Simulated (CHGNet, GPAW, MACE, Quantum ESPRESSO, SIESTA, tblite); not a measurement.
# Forces in generalised stacking fault on (110) of BePd (80 atoms), program by program

One geometry of generalised stacking fault on (110) of BePd (80 atoms) is solved by several programs and methods. How far do their forces lie from a plane-wave PBE run?

Results are calculated, not measured.

In doubt: a PseudoDojo file used here is known to give poor structures and forces (SIESTA), which bears on pressures, cells, forces and phonons.

**1. The structure**

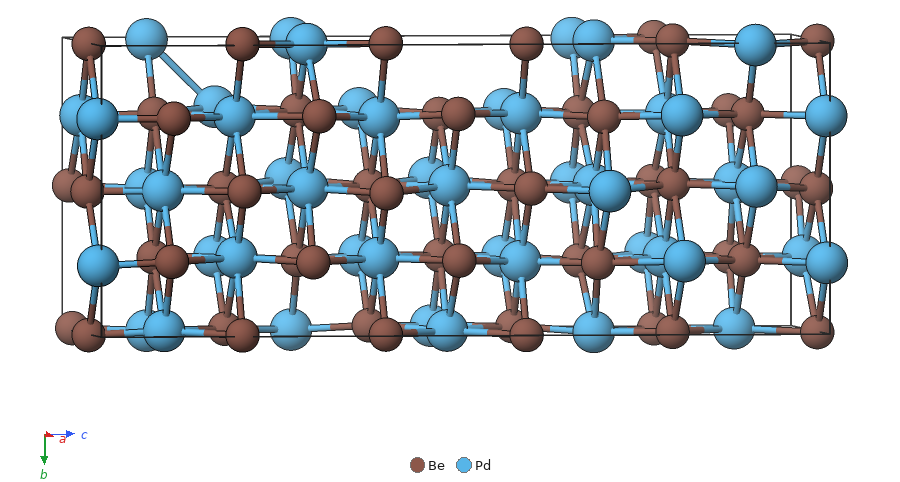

The cell (beryllium brown, palladium blue). Some periodic images of atoms are drawn too.

The cell holds 80 atoms (40 Be and 40 Pd), with edges of 5.63, 7.96 and 19.98 Å. Recipe: CsCl-type BePd (a = 2.813 Å), cell with z along [110], 2 x 2 x 5 periods; the third cell vector is tilted by 0.667 of [001] and lengthened by 0 Å, so the cell holds one fault; displaced by a Gaussian of 0.01 Å. Then every atom was moved at random, 0.05 Å r.m.s. a Cartesian component. The density is 8.61 g/cm³.

**2. The reference input**

Quantum ESPRESSO 7.5: Kohn-Sham DFT, PBE, SSSP efficiency 1.3.0 pseudopotentials, plane waves. Its input, pw.in:

```
&control
  calculation = 'scf'
  pseudo_dir = './pseudo'
  outdir = './tmp'
  disk_io = 'none'
  tprnfor = .true.
  tstress = .true.
/
&system
  ibrav = 0
  nat = 80
  ntyp = 2
  ecutwfc = 55
  ecutrho = 440
  nosym = .true.
  occupations = 'smearing'
  smearing = 'fd'
  degauss = 0.003675
/
&electrons
  conv_thr = 4.0e-07
  electron_maxstep = 100
  mixing_beta = 0.2
  mixing_mode = 'local-TF'
  diagonalization = 'david'
/
ATOMIC_SPECIES
Be 9.012 Be.upf
Pd 106.420 Pd.upf
CELL_PARAMETERS angstrom
5.62600 0.00000 0.00000
0.00000 7.95637 0.00000
1.87531 0.00000 19.89091
ATOMIC_POSITIONS crystal
Be 0.66377 0.00274 0.00047
Pd 0.20982 0.00183 0.10418
Be 0.15367 0.99391 0.00524
Pd 0.71797 0.98761 0.10115
[... 74 atom lines left out ...]
Be 0.20418 0.75625 0.90406
Pd 0.41545 0.74796 0.99427
K_POINTS gamma
```

```console
$ OMP_NUM_THREADS=1 mpirun -np 4 pw.x -in pw.in > output.txt
```

Elapsed: 4.3 min, on 4 MPI ranks of Arm Neoverse N1, shared host; peak memory 2.8 GiB; 17 min of CPU time.

It converged with an r.m.s. force component of 0.56 eV/Å and a pressure of 8.8 GPa.

**3. The other programs**

- CHGNet: machine-learned potential, published weights.
- GPAW 26.7.0: PAW with atomic orbitals (LCAO), plane waves or a real-space grid of spacing h.
- MACE: machine-learned potential, published weights.
- Quantum ESPRESSO 7.5: plane waves; labels (QE) give functional, pseudopotential set and cutoffs of waves/density.
- SIESTA 5.4.2: numerical atomic orbitals, whose automatically made sets are far from complete, with PseudoDojo norm-conserving potentials that we converted to its format (checked against plane waves on the same files for H, C, O, Si, Ge and Ca alone); labels give functional, basis size, energy shift and mesh cutoff.
- tblite 0.8.0: extended tight binding, driven from Python.

All use the same cell and atoms, and the electronic-structure runs the same k-mesh.

**4. All runs compared**

Differences are against the reference: forces as r.m.s. over components, share as that over the reference's r.m.s. force, slope as the fitted ratio of a run's forces to the reference's.

```csv
run,"Δ force, r.m.s. (meV/Å)",share (%),slope,Δ pressure (GPa),cores,CPU time,memory (GiB)
reference,-,-,-,-,4,17 min,2.8
CHGNet r2SCAN potential,334,59.9,0.445,-6.44,-,-,-
"GPAW PBE, grid h 0.24 Å (coarse)",24.8,4.44,1.013,-,-,-,-
"GPAW PBE, plane waves 550 eV",15.6,2.79,1.013,0.81,-,-,-
MACE MP-0b3 medium potential,257,46.0,0.903,-3.56,-,-,-
MACE MPA-0 medium potential,266,47.6,0.985,-2.12,-,-,-
"QE PBE+D3(BJ), sssp-1.3.0-efficiency, 55/440 Ry",1.71,0.307,0.999,-7.73,4,17 min,2.8
"SIESTA PBE, DZ, shift 0.01 Ry, mesh 300 Ry (coarse)",450,80.6,1.081,11.1,-,-,-
"SIESTA PBE, SZ, shift 0.01 Ry, mesh 300 Ry (coarse)",475,85.2,1.238,57.7,-,-,-
tblite GFN1-xTB,338,60.7,0.969,15.1,-,-,-
```

Rows marked coarse were listed beforehand as settings not expected to be converged; some can still land near the reference.

Runs without a result: GPAW PBE, LCAO dzp, h 0.2 Å (cut off at its time limit); SIESTA PBE, DZP, shift 0.01 Ry, mesh 300 Ry (stopped at the start); GPAW PBE, LCAO dzp, h 0.2 Å, other mixer settings (cut off at its time limit); GPAW PBE, LCAO szp(dzp), h 0.2 Å (cut off at its time limit); SIESTA PBE, SZP, shift 0.01 Ry, mesh 300 Ry (stopped at the start).

At other geometries of this session 5 more runs gave no result.

CPU time is summed over cores on shared hosts, so it is rough.

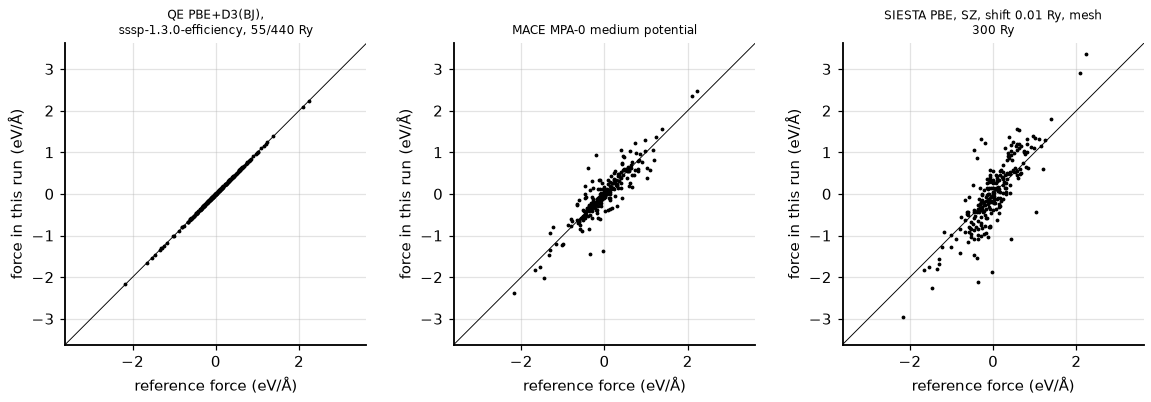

Force components against those of the reference; the line marks equality.

**5. Findings**

Forces lie from 0.31 % (QE PBE+D3(BJ), sssp-1.3.0-efficiency, 55/440 Ry) to 85 % (SIESTA PBE, SZ, shift 0.01 Ry, mesh 300 Ry, coarse) of the reference's r.m.s. force of 0.56 eV/Å away from it. Other PBE runs on plane waves or a grid: GPAW PBE, plane waves 550 eV 2.8 % of the r.m.s. force; the reference has errors of its own, so differences under a few per cent don't tell which side is nearer the exact PBE result. Tight binding differs by 61 % (tblite GFN1-xTB); it is another model, with fitted parameters of its own, and the xTB methods hold dispersion. Machine-learned potentials differ by 46 % (MACE MP-0b3 medium potential) to 60 % (CHGNet r2SCAN potential); they were trained on other programs' data, some at another functional. The reference samples few k-points for this cell, and its sampling error, which other DFT runs on the same mesh share, can be part of so large a difference.

In the reference's own program, potentials and cutoffs, a change of model alone moves forces by 0.31 % (QE PBE+D3(BJ), sssp-1.3.0-efficiency, 55/440 Ry). Runs with settings chosen to be coarse differ by 4.4 % (GPAW PBE, grid h 0.24 Å) to 85 % (SIESTA PBE, SZ, shift 0.01 Ry, mesh 300 Ry), their programs' other errors included. Pressures at PBE, coarse settings apart, lie +0.81 GPa from the reference's. A pressure off by over 25 GPa (SIESTA PBE, SZ, shift 0.01 Ry, mesh 300 Ry) is no usable stress for this cell.

**Limits.** Periodic xTB results under one method name differ between programs and library versions. The potentials hold different valence shells: 880 electrons in the reference, 720 in GPAW; this bears on differences. The reference's pressure holds the uncorrected Pulay stress of its 55 Ry basis, so small pressure differences may be the reference's own error. A potential file of the SIESTA runs is in doubt, which bears on their forces and pressure. Machine-learned potentials mimic data converged in k, so the reference's own k-point error enters their differences. The cell is under 6 Å thick along one periodic direction, so every atom has periodic images of itself close by, which move with it. The reference's stress is far from hydrostatic: its diagonal is 16.8, 2.0, 7.6 GPa, compression counted positive. The host structure and its lattice constant were typed by rule, without a check against the phase diagram. The electronic-structure runs sample only Γ, in a cell whose shortest periodic width is 6 Å, which is coarse for a cell with partly filled levels. The reference's pressure of 8.8 GPa reflects the volume that the recipe set, positions that aren't this level's minimum and the coarse k-sampling. Spin–orbit coupling is left out. Where levels are smeared, the DFT runs use Fermi–Dirac occupations at 580 K (0.05 eV), and energies are free energies. The atoms were displaced at random, and shares hang on the size of the forces that this gives. The reference's cutoffs and mesh weren't converged further here.

[Logs are printed without paths, hosts, clocks, repeated set-up lines and the standing remarks that a program may print on its own settings, such as how far it seeks lower states.]

[Hosts, paths, dates, database ids (printed as entryN), source tags and the programs' standing remarks are cut or masked in the printed files.]

[Cells were taken only where this reference lay near another plane-wave run.]
